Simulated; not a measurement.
**CH5AlClNO: a short trajectory**

Aim: follow CH5AlClNO for 50 steps with a Nosé-Hoover thermostat (500 K) and see how far bonds stretch and how energy moves between motion and potential.

The runs use an electronic-structure code, Gaussian basis; revPBE/6-31G* with D3(BJ) with three-body dispersion.

### 1 Structure used throughout

An earlier PBE0-D4 in a triple-zeta def2 set relaxation fixed the geometry.

10 atoms, charge 0, spin multiplicity 1.

Atoms are counted from 1 here; the program's logs count them from 0.

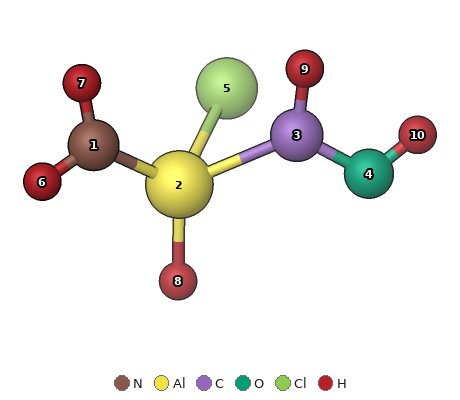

The geometry (nitrogen brown, aluminium yellow, carbon purple, oxygen teal, chlorine green, hydrogen red); atoms are numbered from 1 in the order of the file.

### 2 Dynamics

in.yaml reads:

```yaml
crystal:
  periodic: [false, false, false]
  atoms:
    - {symbol: N, position_ang: [0.014656, 1.403622, 1.533068]}
    - {symbol: Al, position_ang: [-0.695018, 0.125520, 0.520865]}
    - {symbol: C, position_ang: [0.572221, -0.806962, -0.739074]}
    - {symbol: O, position_ang: [0.376912, -2.003717, -1.218450]}
    - {symbol: Cl, position_ang: [-0.944594, 0.714923, -1.662137]}
    - {symbol: H, position_ang: [-0.325291, 1.611955, 2.457495]}
    - {symbol: H, position_ang: [0.633963, 2.133696, 1.223236]}
    - {symbol: H, position_ang: [-1.866875, -0.765869, 1.095058]}
    - {symbol: H, position_ang: [1.419698, -0.280727, -1.193033]}
    - {symbol: H, position_ang: [0.897428, -2.183542, -2.014129]}
basis:
  gaussian: {orbitals: "6-31G*"}
hamiltonian: {xc: {name: revPBE}, dispersion: d3bjatm}
md: {timestep: 0.5 fs, n_steps: 50, ensemble: nvt_nose_hoover, temperature: 500, initial_velocities: maxwell_boltzmann, seed: 925}
```

The run is started by

```bash
> dft run in.yaml --threads 4 --pin off --events-out ev --progress --plain --max-ram 10444MiB
```

What it wrote, cut to the lines that bear on the results:

```text
Functional definition: revPBE
  name "revPBE"
  cite "Zhang & Yang, Phys. Rev. Lett. 80, 890 (1998) doi:10.1103/PhysRevLett.80.890"
  cite "Perdew, Burke & Ernzerhof, Phys. Rev. Lett. 77, 3865 (1996) doi:10.1103/PhysRevLett.77.3865"
[...]
1137 factors; their error is unknown
[...]
mean field -23769.48996714 eV, -873.5126447533 hartree, gradient 2.9e-5 eV, S^2 0.000000; 0 other end points of the search recorded, 0 dependent functions left out
[...]
reference -23769.49002117 eV, -873.5126467390 hartree; 28, 28 occupied and 65, 65 virtual orbitals, 1137 factors
md step     0: t =     0.00 fs  T =   500.0 K  F+E_penalty+E_count = -23770.00184322 eV  E_kin = 0.517040 eV  conserved = -23769.48480322 eV  (29 SCF iters)
[...]
md step    12: t =     6.00 fs  T =   359.4 K  F+E_penalty+E_count = -23769.85591541 eV  E_kin = 0.371600 eV  conserved = -23769.48455772 eV  (31 SCF iters)
[...]
md step    24: t =    12.00 fs  T =   228.3 K  F+E_penalty+E_count = -23769.71702638 eV  E_kin = 0.236101 eV  conserved = -23769.48216154 eV  (32 SCF iters)
[...]
md step    36: t =    18.00 fs  T =   196.1 K  F+E_penalty+E_count = -23769.68212945 eV  E_kin = 0.202766 eV  conserved = -23769.48207115 eV  (32 SCF iters)
[...]
md step    48: t =    24.00 fs  T =   376.5 K  F+E_penalty+E_count = -23769.86714608 eV  E_kin = 0.389356 eV  conserved = -23769.48377729 eV  (32 SCF iters)
[...]
md step    49: t =    24.50 fs  T =   390.9 K  F+E_penalty+E_count = -23769.88229472 eV  E_kin = 0.404223 eV  conserved = -23769.48444893 eV  (32 SCF iters)
[...]
md step    50: t =    25.00 fs  T =   384.8 K  F+E_penalty+E_count = -23769.87581276 eV  E_kin = 0.397925 eV  conserved = -23769.48466430 eV  (30 SCF iters)
Total energy: -23769.87586565 eV, -873.5268262622 hartree
Atom 0 at     0.017053     1.402653     1.657222 Å, force    -0.537009    -0.290658     0.555484 eV/Å
Atom 1 at    -0.700849     0.208842     0.498601 Å, force     0.477459    -0.559871     0.105500 eV/Å
Atom 2 at     0.705492    -0.883685    -0.734491 Å, force    -1.531428     1.005879     0.675192 eV/Å
Atom 3 at     0.378359    -2.042753    -1.238215 Å, force     0.825108    -0.980017    -0.564323 eV/Å
Atom 4 at    -0.990765     0.701172    -1.696216 Å, force    -0.055773     0.332716    -0.013131 eV/Å
Atom 5 at    -0.325497     1.513420     2.622383 Å, force    -0.144451    -0.260586    -0.426387 eV/Å
Atom 6 at     0.735128     2.090231     1.538665 Å, force     0.652018     0.509756    -0.435834 eV/Å
Atom 7 at    -1.880087    -0.692235     1.110626 Å, force     0.055847     0.029011    -0.105820 eV/Å
Atom 8 at     1.440574    -0.333817    -1.319246 Å, force     0.814486     0.131025    -0.234435 eV/Å
Atom 9 at     0.924364    -2.261539    -2.055443 Å, force    -0.556257     0.082746     0.443754 eV/Å
Dipole moment:     0.879243    -0.354230    -0.288272 e Å
```

Wall time 25 s (4 threads of Intel Xeon 6975P-C, shared host).

### 3 Frames and traces

Every 4 steps, with energies from the start:

```tsv
time (fs)	T (K)	potential (meV)	conserved (meV)	Al2–C3 (Å)
0.0	500	0.0	0.00	2.016
2.0	380	126.3	2.23	2.042
4.0	313	196.5	2.56	2.062
6.0	359	145.9	0.24	2.075
8.0	258	253.7	3.44	2.084
10.0	354	151.9	0.12	2.090
12.0	228	284.8	2.64	2.094
14.0	223	290.0	2.06	2.099
16.0	236	276.2	0.83	2.105
18.0	196	319.7	2.73	2.115
20.0	324	186.7	0.80	2.128
22.0	296	217.7	2.60	2.145
24.0	377	134.7	1.03	2.160
```

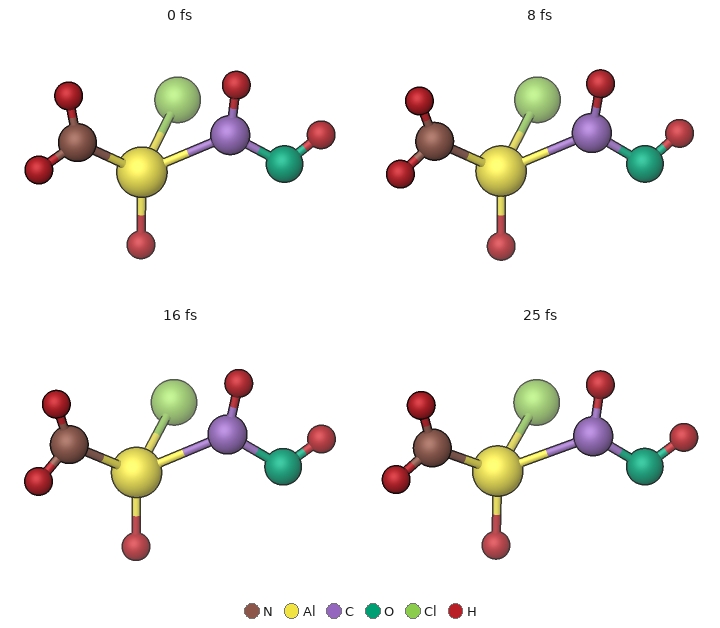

Four frames; sticks are those of the first frame.

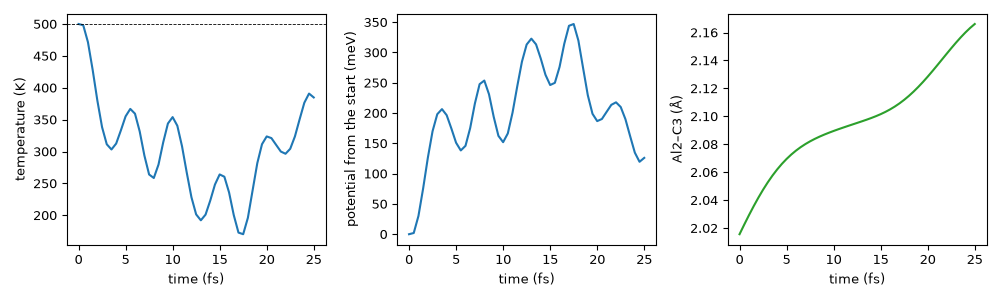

Temperature (the set value dashed), potential energy and the bond that swings most.

Positions (Å) and forces (eV/Å) at 25.0 fs:

```xyz
10

N     0.017    1.403    1.657   -0.537   -0.291    0.555
Al   -0.701    0.209    0.499    0.477   -0.560    0.105
C     0.705   -0.884   -0.734   -1.531    1.006    0.675
O     0.378   -2.043   -1.238    0.825   -0.980   -0.564
Cl   -0.991    0.701   -1.696   -0.056    0.333   -0.013
H    -0.325    1.513    2.622   -0.144   -0.261   -0.426
H     0.735    2.090    1.539    0.652    0.510   -0.436
H    -1.880   -0.692    1.111    0.056    0.029   -0.106
H     1.441   -0.334   -1.319    0.814    0.131   -0.234
H     0.924   -2.262   -2.055   -0.556    0.083    0.444
```

### 4 Outcome

```
                              quantity                          value
                                length             50 steps of 0.5 fs
     temperature, first and last frame                     500, 385 K
              temperature, second half  mean 272 K, from 170 to 391 K
                swing of the potential                        347 meV
largest change of the conserved energy                       3.55 meV
                       range of Al2–C3               2.016 to 2.166 Å
```

**Reading.** The temperature starts at 500 K and ranges from 170 to 500 K; in so small a system it swings widely. The conserved energy moves by 3.55 meV, 1.0 % of the potential's swing, so the step is short enough for this stretch. Al2–C3 swings most, by 0.15 Å; no bond breaks. A run of 25 fs gives no averages.
